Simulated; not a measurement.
## AlSn: single-point calculation

AlSn (P-6m2, 2 atoms in the cell), computed with DFT r2SCAN, scalar-relativistic, plane waves, PAW, no spin polarisation.

The structure derives from a Materials Project entry. Figures and captions count atoms from 1; the log counts them from 0 in places.

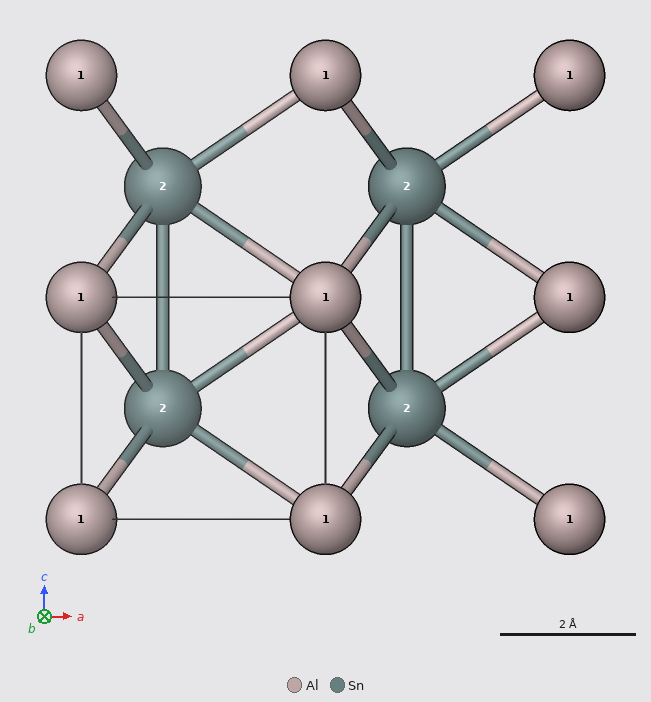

Figure 1. The structure (ball-and-stick view of the cell of the calculation, repeated 2 × 2 × 2, along the b axis; atoms are numbered from 1 in the order of the input). Near neighbours in the crystal (not all of them lie inside the picture): Al has 6 Sn at 2.93 Å; Sn has 6 Al at 2.93 Å and 2 Sn at 3.31 Å.

**The input**
```yaml
crystal:
  lattice:
    - [4.1981056157, 0.0, 0.0]
    - [-2.0990528078, 3.6356661109, 0.0]
    - [0.0, 0.0, 3.306847]
  atoms:
    - { symbol: Al, position: [0.0, 0.0, 0.0] }
    - { symbol: Sn, position: [0.33333333, 0.66666667, 0.5] }
basis:
  ecutwfc: 500
kpoints:
  mp_grid: { grid: [6, 6, 6] }
hamiltonian:
  xc: r2scan
scf:
  occupations: { method: gaussian, width: 0.1 }
output:
  forces: true
  stress: true
  eigenvalues: true
```

Command:
```bash
dft run input.yaml --threads 1 --pin off --max-ram 1228MiB --backend cpu --events-out ev --progress --plain --runs-dir out
```

**Log**
```
Engine: dft, aarch64-unknown-linux-gnu
Pseudopotentials: kind: paw
Pseudopotential: Al, paw, valence charge 3, recommended cutoff 500 eV (meta_gga), Al.paw
Pseudopotential: Sn, paw, valence charge 14, recommended cutoff 500 eV (meta_gga), Sn.paw
Functional definition: r2SCAN
  parameter k0 = 0.174
  parameter k1 = 0.065
  parameter a1 = 4.9479
  exchange = r2scan_x(k0 = k0, k1 = k1, a1 = a1)
  correlation = r2scan_c
Crystal: 2 atoms, lattice volume = 50.472 Å³
Basis set: ecut = 500 eV, 1291 PW (Γ), exchange–correlation on 128×128×100 points (64 copies of the dense FFT grid, shifted against one another)
Bands: 13, of which v1, the nominal top of the filled ones, is band 9 counted from 1 (8 counted from 0)
Symmetry: 12 space group operations
Space group: P-6m2 (ITA 187), of the structure as read, at distance tolerance 3.7e-5 Å
k-points: 28 of 216 (time reversal used)
Non-local potential: Al, projectors of the file, l = 0: 2, l = 1: 2, l = 2: 1
Non-local potential: Sn, projectors of the file, l = 0: 2, l = 1: 2, l = 2: 2, l = 3: 2
PAW form: soft (Blöchl's): semilocal exchange-correlation on the pseudo side does not see the compensation charge
PAW frozen core: Al, regenerated for the run's functional (the file was generated under x = pbe(κ = 0.804, μ = 0.2195149727645171), c = pbe(β = 0.06672455060314922))
PAW frozen core: Sn, regenerated for the run's functional (the file was generated under x = pbe(κ = 0.804, μ = 0.2195149727645171), c = pbe(β = 0.06672455060314922))
PAW one-centre angular grid: Al, 302 points (default); XC on 160 Gauss nodes
PAW one-centre angular grid: Sn, 590 points (default); XC on 249 of its mesh's 2787 points in the sphere
Initial density: superposition of atomic densities (neutral atoms: chi_scale 0, normalization atom), corrected by the library's trained network
Initial wavefunctions: pseudopotential atomic-orbital guess
Functional: x = r2scan, c = r2scan; τ floored in thin density (d = 2e-4 eV/Å³)
SCF iter   1: F=—  HF=-6578.455204 eV  |F-HF|=—  |Δ(HF+E_count)|=         —  Δρ=5.46e-3  dr2=1.31e-2  dr2_τ=3.31e-3  ethr=1.77e-3  ⟨swp⟩=5.6  Hψ=2243  notcnv=0
preconditioner: auto → none  [metal: Δε(μ)=0.092 eV  Ē_g=8.822 eV  σ=0.100 eV  W_gap=0.48  n_scr=8 (ndim 8)  ℏωp=13.8 eV  f_vac=0.000  D(μ)=1.05/eV (n_scr^D=8)  sad-step TF]
SCF iter   2: F=—  HF=-6578.466148 eV  |F-HF|=—  |Δ(HF+E_count)|=   1.09e-2  Δρ=3.00e-3  dr2=4.92e-3  dr2_τ=3.05e-5  ethr=7.69e-5  ⟨swp⟩=2.9  Hψ=904  notcnv=0  defer=14
SCF iter   3: F=—  HF=-6578.465747 eV  |F-HF|=—  |Δ(HF+E_count)|=   4.01e-4  Δρ=9.23e-4  dr2=2.51e-4  dr2_τ=1.43e-5  ethr=2.89e-5  ⟨swp⟩=2.0  Hψ=415  notcnv=0  defer=14
SCF iter   4: F=—  HF=-6578.465665 eV  |F-HF|=—  |Δ(HF+E_count)|=   8.18e-5  Δρ=1.49e-4  dr2=9.00e-6  dr2_τ=1.42e-7  ethr=1.48e-6  ⟨swp⟩=2.0  Hψ=577  notcnv=0  defer=14
SCF iter   5: F=—  HF=-6578.465679 eV  |F-HF|=—  |Δ(HF+E_count)|=   1.35e-5  Δρ=2.24e-5  dr2=3.48e-7  dr2_τ=6.37e-9  ethr=5.30e-8  ⟨swp⟩=2.0  Hψ=587  notcnv=0  defer=14
SCF iter   6: F=-6578.465679 eV  HF=-6578.465679 eV  |F-HF|=3.23e-9  |Δ(HF+E_count)|=   2.02e-7  Δρ=8.01e-6  dr2=3.42e-8  dr2_τ=1.08e-9  ethr=5.88e-10  ⟨swp⟩=7.9  Hψ=1808  notcnv=0
SCF 1 converged in 6 iterations: F = -6578.465679 eV  dr2 = 3.42e-8
  greatest PAW one-centre occupation: 0.990 electrons in one spin orbital (limit 2), on the Sn atom at site 1 (counted from 0), in its partial waves of l = 2
```

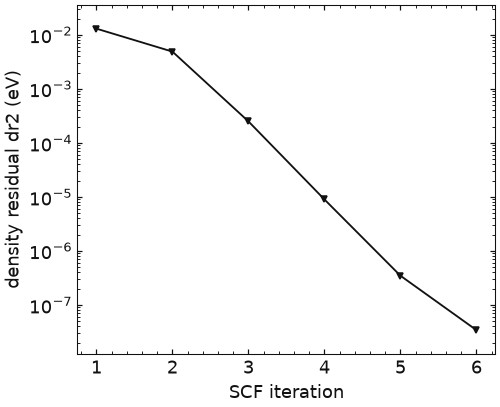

Figure 2. Convergence of the self-consistent field: density residual dr2 against the SCF iteration. The residual falls at every step.

```
SCF converged after 6 iterations
Free energy (F): -6578.465679 eV
Harris-Foulkes:  -6578.465679 eV  (|F-HF|=3.23e-9)
Internal energy: -6578.460383 eV  (E = F + TS)
E sigma→0 (E₀):  -6578.463031 eV
Entropy (-TS):   -0.005296 eV (-2.648 meV/atom)
Fermi energy:    7.937261 eV
--- Per-component energies (eV) ---
  E_band       = -118.006689
  E_kinetic    = 207.310290
  E_local      = -1142.673137  (includes V_loc(G=0)·N_el)
  E_nonlocal   = -22.752311
  E_hartree    = 667.165857
  E_xc         = -409.822324
  E_vxc        = -133.678199  (∫ρ·V_xc dr)
  E_paw        = -4633.014902  (= ΣΔE_a)
  E_vpaw       = -368.439982  (= ΣTr[D̂ρ^β])
  E_aug_tail   = -0.000001  (compensation charges beyond the density's cutoff)
  E_vtau       = 7.893634  (kinetic-family band-sum trace: ∫τ·v_τ [+ j·A + Jᵃ·Aᵃ] dr)
  E_ewald      = -1245.349068
  E_core_change = 0.675212  (= ΣΔE_core)
  E_smearing   = -0.005296  (= −TS)
  E_closure    = -0.000000  (closes the sum)
  Σ components = -6578.465679   (vs F -6578.465679, Δ=0.00e0)
--- Forces (eV/Å), atoms counted from 1 ---
  atom   1  Al    -0.00000000    -0.00000000     0.00000000
  atom   2  Sn     0.00000000     0.00000000     0.00000000
  max |Σ_I F_I| component: 7.40e-17 eV/Å
--- Stress (GPa, compression-positive) ---
        0.454950      -0.000000       0.000000
       -0.000000       0.454950       0.000000
        0.000000       0.000000      -6.181118
  P = ⅓ Tr σ = -1.7571 GPa (-17.571 kbar)
--- Band table (eV; the first three rows and the last of 28) ---
  k-point 0: bands = ["-14.2849", "-14.1414", "-14.1414", "-14.1328", "-14.1328", "-3.1715", "7.5377", "7.5377", "8.8870", "10.6328", "11.1543", "11.1543", "13.4128"]
  k-point 1: bands = ["-14.2380", "-14.1593", "-14.1593", "-14.1305", "-14.1305", "-2.7581", "7.2976", "7.9709", "7.9709", "9.3737", "11.4807", "11.4807", "14.8128"]
  k-point 2: bands = ["-14.1947", "-14.1947", "-14.1437", "-14.1259", "-14.1259", "-1.5224", "3.6974", "9.2101", "9.2101", "10.4264", "12.2255", "12.2255", "14.5908"]
  k-point 27: bands = ["-14.2244", "-14.2211", "-14.1161", "-14.1101", "-14.0819", "2.3338", "3.9360", "4.4890", "5.2457", "6.9526", "8.0864", "16.0658", "16.4356"]
```

**Results in brief**

```tsv
quantity	value
outcome	converged
space group (tolerance 0.01 Å)	P-6m2 (187)
electrons treated	17
free energy	−6578.4657 eV
Fermi energy	7.937 eV
gap on the k-point mesh	none (metallic)
pressure	−1.76 GPa
largest force (length of the vector)	under 0.001 eV/Å
hardware	1 thread of an Arm (aarch64) CPU, shared host
wall time	5.9 s
peak memory	0.41 GiB
```
